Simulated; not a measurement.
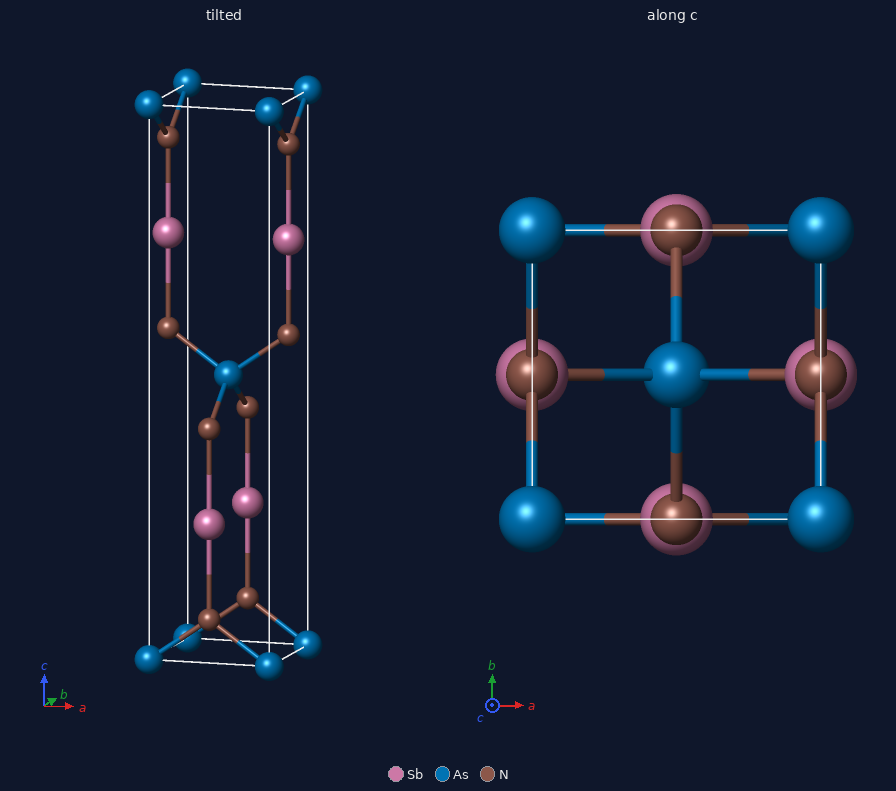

Ball-and-stick drawing of the structure, looking slightly off an axis and along the c axis. The conventional unit cell is drawn as a box. Cell: a = 3.04 Å, b = 3.04 Å, c = 13.59 Å, α = 90.00°, β = 90.00°, γ = 90.00°.

The model was built from a structure type filled with these elements by a generator (whether the compound takes this form wasn't checked). Earlier steps of the study may have refined or changed the cell and positions. The program was used for an electronic-structure calculation on it.

State composition, symmetry and coordination.

It has the composition SbAsN₂. The symmetry is that of I-4m2 (No. 119), on a body-centred tetragonal lattice. The cell has 8 atoms, namely 2 Sb, 2 As, 4 N. The coordination shell of Sb holds two N in a linear arrangement at about 2.3 Å. Each As atom has four N in a tetrahedral arrangement at about 1.9 Å around it. The coordination shell of N holds two As and one Sb in a distorted trigonal planar arrangement (about 1.9 Å to As, 2.3 Å to Sb). Not all metal-metal contacts are counted. The bonds build a three-dimensional framework.

Calculation details: DFT PBE, scalar-relativistic, plane waves, PAW; plane-wave cutoff 420 eV, k-points about 0.13 Å⁻¹ apart, Gaussian smearing of 0.1 eV, no spin polarisation.

Does it come out as a metal, or with a gap?

A metal: bands cross the Fermi level.

How are the electrons shared out in a Bader analysis?

Sb +0.63 e; As +2.03 e; N -1.33 e.

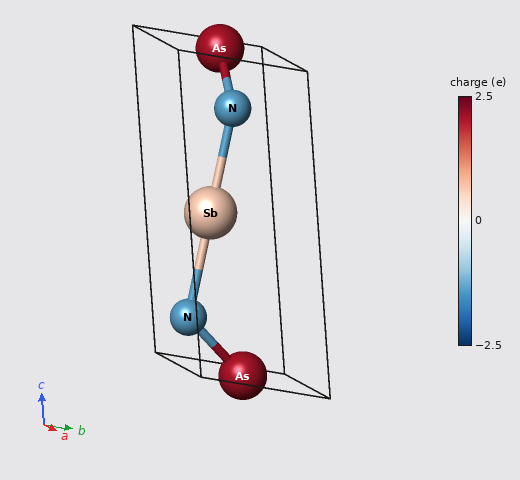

The atoms coloured by those charges. The run's cell of 4 atoms is drawn in a reduced setting, so axes and origin can differ from the first picture.

Is this the optimised geometry for these settings?

Yes. All forces vanish to within 0.01 eV/Å. The pressure is 0.0 GPa, close to zero.

Cost: the PBE single point behind this (4 atoms in its input) needed 8.7 min (wall time) on one thread of Intel Xeon at 2.7 GHz, with a peak memory of 1.9 GiB. Command: `dft run input.yaml --threads 1 --pin off --max-ram 2560MiB --backend cpu --events-out ev --progress --plain --runs-dir out`. The host was shared, so the time is rough. The program was a development build.
